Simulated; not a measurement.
# Atoms in ThOs₂

ThOs₂ (space group Fd3̄m, No. 227), a = 7.723 Å. The picture shows the structure after relaxing cell and atoms with PBE.

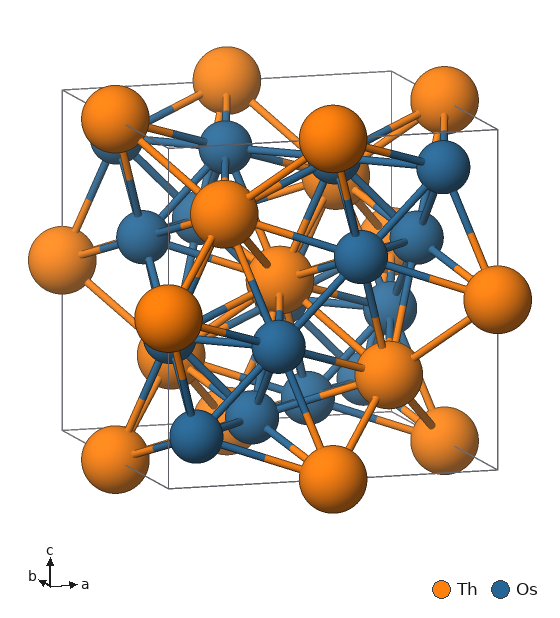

The frame is the conventional cell.

Around each Th lie four Th, at the corners of a regular tetrahedron, 3.34 Å away. Each Os has six Th and six Os neighbours, six at 2.73 Å and six at 3.20 Å, at the corners of a distorted icosahedron.

With 8 formula units in a cell of 460.7 Å³ the density is 17.66 g/cm³. The relaxed cell's volume is 0.8 % larger than the measured one.

Run time: 13 s on 2 threads of Intel Xeon 6975P-C (Granite Rapids), shared host (cell relaxation, PBE, ThOs2, 6 atoms, k-mesh 8×8×8, cutoff 420 eV).
